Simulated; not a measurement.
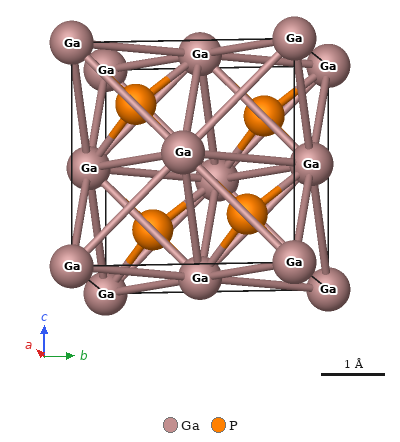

Figure 1. The structure (ball-and-stick view of the cell 4 times as large as that of the calculation, set on its symmetry axes, seen at an oblique angle).

## Single-point calculation of GaP

- system: GaP (F-43m, 2 atoms in the cell)
- method: DFT, PBE, plane waves, PAW, no spin polarisation

The structure derives from an entry of the Crystallography Open Database. Some settings of this run were made unusual or wrong on purpose.

### Input file
```yaml
crystal:
  lattice:
    - [0.0, 1.81735311, 1.81735311]
    - [1.81735311, 0.0, 1.81735311]
    - [1.81735311, 1.81735311, 0.0]
  atoms:
    - { symbol: Ga, position: [0.0, 0.0, 0.0] }
    - { symbol: P, position: [0.75, 0.75, 0.75] }
basis:
  ecutwfc: 420
kpoints:
  mp_grid: { grid: [8, 8, 8] }
hamiltonian:
  xc: pbe
scf:
  occupations: { method: fixed }
  max_iter: 50
output:
  forces: true
  eigenvalues: true
  stress: true
```

Launched with:
```bash
dft run input.yaml --threads 1 --pin off --max-ram 3072MiB --backend cpu --events-out ev --progress --plain --runs-dir out
```

### Output
```
Engine: dft, x86_64-unknown-linux-gnu
Pseudopotentials: kind: paw
Pseudopotential: Ga, paw, valence charge 13, recommended cutoff 420 eV (normal), Ga.paw
Pseudopotential: P, paw, valence charge 5, recommended cutoff 420 eV (normal), P.paw
Functional definition: PBE
  parameter kappa = 0.804
  parameter beta = 0.06672455060314922
  exchange = pbe_x(kappa = kappa, mu = beta*pi^2/3)
  correlation = pbe_c(beta = beta)
Crystal: 2 atoms, lattice volume = 12.005 Å³
Basis set: ecut = 420 eV, 259 PW (Γ), exchange–correlation on 36×36×36 points (8 copies of the dense FFT grid, shifted against one another)
Bands: 13, of which v1, the nominal top of the filled ones, is band 9 counted from 1 (8 counted from 0)
Symmetry: 24 space group operations
Space group: F-43m (ITA 216), of the structure as read, at distance tolerance 2.3e-5 Å
k-points: 29 of 512 (time reversal used)
Non-local potential: Ga, projectors of the file, l = 0: 2, l = 1: 2, l = 2: 3, l = 3: 1
Non-local potential: P, projectors of the file, l = 0: 2, l = 1: 2, l = 2: 2
PAW form: soft (Blöchl's): semilocal exchange-correlation on the pseudo side does not see the compensation charge
PAW one-centre angular grid: Ga, 590 points (default); XC on 64 Gauss nodes
PAW one-centre angular grid: P, 110 points (default); XC on 64 Gauss nodes
Initial density: superposition of atomic densities (neutral atoms: chi_scale 0, normalization atom), corrected by the library's trained network
Initial wavefunctions: pseudopotential atomic-orbital guess
Functional: x = pbe(κ = 0.804, μ = 0.2195149727645171), c = pbe(β = 0.06672455060314922)
SCF iter   1: F=—  HF=-4500.040589 eV  |F-HF|=—  |Δ(HF+E_count)|=         —  Δρ=1.16e-1  dr2=7.03e-1  ethr=1.77e-3  ⟨swp⟩=6.1  Hψ=2276  notcnv=0  defer=56
preconditioner: auto → none  [insulator: Δε(μ)=0.130 eV  Ē_g=24.262 eV  n_scr=0 (ndim 8)  ℏωp=45.5 eV  f_vac=0.000  ε∞_Penn≈4.5]
SCF iter   2: F=—  HF=-4499.741265 eV  |F-HF|=—  |Δ(HF+E_count)|=   2.99e-1  Δρ=2.39e-2  dr2=2.95e-2  ethr=1.77e-3  ⟨swp⟩=5.0  Hψ=1102  notcnv=0  defer=53
SCF iter   3: F=—  HF=-4499.685939 eV  |F-HF|=—  |Δ(HF+E_count)|=   5.53e-2  Δρ=1.94e-2  dr2=1.68e-2  ethr=1.64e-4  ⟨swp⟩=3.8  Hψ=815  notcnv=0  defer=58
SCF iter   4: F=—  HF=-4499.676382 eV  |F-HF|=—  |Δ(HF+E_count)|=   9.56e-3  Δρ=6.16e-3  dr2=1.63e-3  ethr=9.33e-5  ⟨swp⟩=3.9  Hψ=697  notcnv=0  defer=57
SCF iter   5: F=—  HF=-4499.675392 eV  |F-HF|=—  |Δ(HF+E_count)|=   9.90e-4  Δρ=1.03e-3  dr2=4.40e-5  ethr=9.04e-6  ⟨swp⟩=4.4  Hψ=782  notcnv=0  defer=60
SCF iter   6: F=—  HF=-4499.675374 eV  |F-HF|=—  |Δ(HF+E_count)|=   1.75e-5  Δρ=7.91e-5  dr2=2.64e-7  ethr=2.45e-7  ⟨swp⟩=3.2  Hψ=764  notcnv=0  defer=57
SCF iter   7: F=-4499.675374 eV  HF=-4499.675374 eV  |F-HF|=1.28e-9  |Δ(HF+E_count)|=   3.74e-8  Δρ=4.18e-6  dr2=8.05e-10  ethr=5.56e-10  ⟨swp⟩=20.2  Hψ=3800  notcnv=0
SCF 1 converged in 7 iterations: F = -4499.675374 eV  dr2 = 8.05e-10
  greatest PAW one-centre occupation: 1.002 electrons in one spin orbital (limit 2), on the Ga atom at site 0 (counted from 0), in its partial waves of l = 2
```

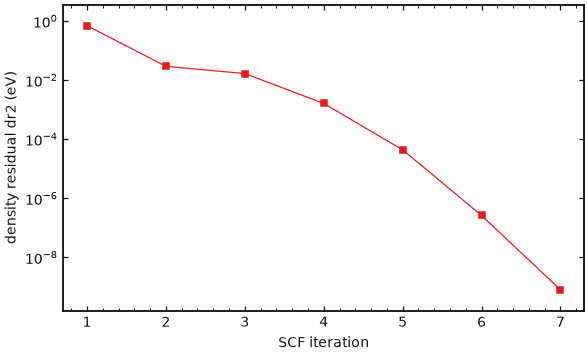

Figure 2. Convergence of the self-consistent field: density residual dr2 against the SCF iteration. The residual falls at every step.

```
SCF converged after 7 iterations
Free energy (F): -4499.675374 eV
Harris-Foulkes:  -4499.675374 eV  (|F-HF|=1.28e-9)
Internal energy: -4499.675374 eV  (E = F + TS)
E sigma→0 (E₀):  -4499.675374 eV
Fermi energy:    37.033035 eV
--- Per-component energies (eV) ---
  E_band       = 301.147160
  E_kinetic    = 266.665789
  E_local      = -1240.346467  (includes V_loc(G=0)·N_el)
  E_nonlocal   = 477.191233
  E_hartree    = 672.878710
  E_xc         = -165.167331
  E_vxc        = -162.209058  (∫ρ·V_xc dr)
  E_paw        = -2542.492915  (= ΣΔE_a)
  E_vpaw       = -385.912432  (= ΣTr[D̂ρ^β])
  E_aug_tail   = -0.000117  (compensation charges beyond the density's cutoff)
  E_ewald      = -1968.404276
  E_smearing   = -0.000000  (= −TS)
  E_closure    = -0.000000  (closes the sum)
  Σ components = -4499.675374   (vs F -4499.675374, Δ=0.00e0)
--- Forces (eV/Å), atoms counted from 1 ---
  atom   1  Ga     0.00000000    -0.00000000     0.00000000
  atom   2  P      0.00000000    -0.00000000     0.00000000
  max |Σ_I F_I| component: 7.03e-16 eV/Å
--- Stress (GPa, compression-positive) ---
     1222.657964      -0.000000      -0.000000
       -0.000000    1222.657964       0.000000
       -0.000000       0.000000    1222.657964
  P = ⅓ Tr σ = 1222.6580 GPa (12226.580 kbar)
--- Band table (eV; the first three rows and the last of 29) ---
  k-point 0: bands = ["6.9631", "10.6672", "10.6672", "10.6672", "11.7941", "11.7941", "36.8645", "36.8645", "36.8645", "38.1805", "38.1805", "38.1805", "46.5620"]
  k-point 1: bands = ["7.4909", "10.6656", "10.7417", "10.7417", "11.7820", "11.7820", "32.1145", "35.4936", "35.4936", "39.8179", "39.8179", "40.5274", "44.7099"]
  k-point 2: bands = ["8.8428", "10.8733", "10.8733", "10.8988", "11.8126", "11.8126", "26.3796", "34.1497", "34.1497", "39.8595", "39.8595", "40.7502", "45.0848"]
  k-point 28: bands = ["10.3394", "10.6814", "10.9971", "11.8163", "11.9151", "21.2150", "21.2910", "21.6611", "23.0079", "40.5589", "41.2401", "43.2000", "43.9198"]
```

### Outcome

```json
{"quantity": "outcome", "value": "converged"}
{"quantity": "space group (tolerance 0.01 Å)", "value": "F-43m (216)"}
{"quantity": "electrons treated", "value": "18"}
{"quantity": "free energy", "value": "−4499.6754 eV"}
{"quantity": "Fermi energy", "value": "37.033 eV"}
{"quantity": "gap on the k-point mesh", "value": "none (metallic)"}
{"quantity": "pressure", "value": "1222.66 GPa"}
{"quantity": "largest force (length of the vector)", "value": "under 0.001 eV/Å"}
{"quantity": "hardware", "value": "1 thread of AMD EPYC (Zen 3), 192 GiB of memory available, shared host"}
{"quantity": "wall time", "value": "1.3 s"}
{"quantity": "peak memory", "value": "0.28 GiB"}
```

### What went wrong

This input holds a deliberate fault: a lattice far too small (`crystal.lattice`). The atoms are squeezed together and the pressure is enormous. The run converged all the same; its numbers are those of the faulty input and shouldn't be used. The program warns: filled and empty bands overlap.
